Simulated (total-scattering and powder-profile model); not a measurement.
# CaS: G(r) from the crystal structure

Oldhamite (CaS), cubic, space group Fm3̄m (No. 225); a = 5.686 Å. G(r) = 4πr(ρ(r) − ρ₀) was simulated for neutrons from the atoms' positions and thermal motion, cut at Q = 25 Å⁻¹ as a measurement would be.

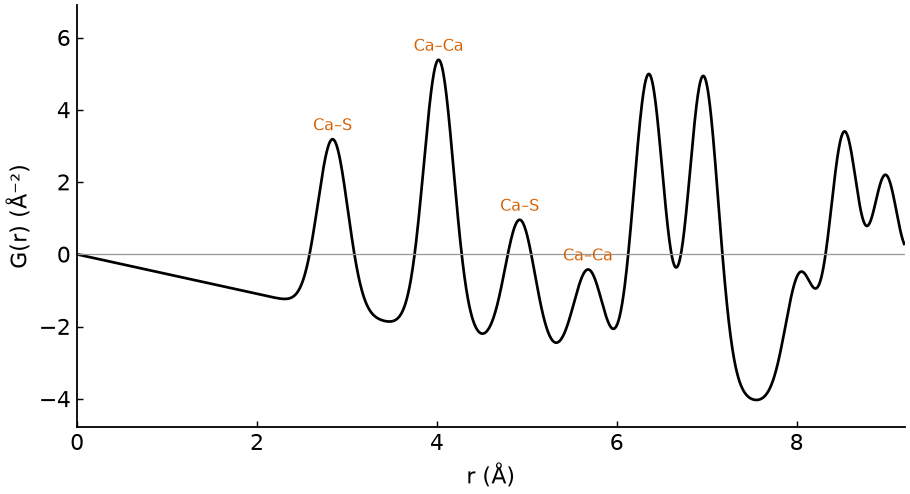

Ca–S pairs make the first peak, at 2.84 Å. In the structure Ca has six S neighbours at 2.84 Å. Next come Ca–Ca pairs at 4.02 Å and S–S pairs at 4.02 Å. Below the first distance there are no pairs, so G(r) falls along −4πρ₀r, here with ρ₀ = 0.044 atoms/Å³.

| pair | distance (Å) | neighbours per first atom |
| --- | --- | --- |
| Ca–S | 2.84 | 6 |
| Ca–Ca | 4.02 | 12 |
| S–S | 4.02 | 12 |
| Ca–S | 4.92 | 8 |
| Ca–Ca | 5.69 | 6 |
| S–S | 5.69 | 6 |
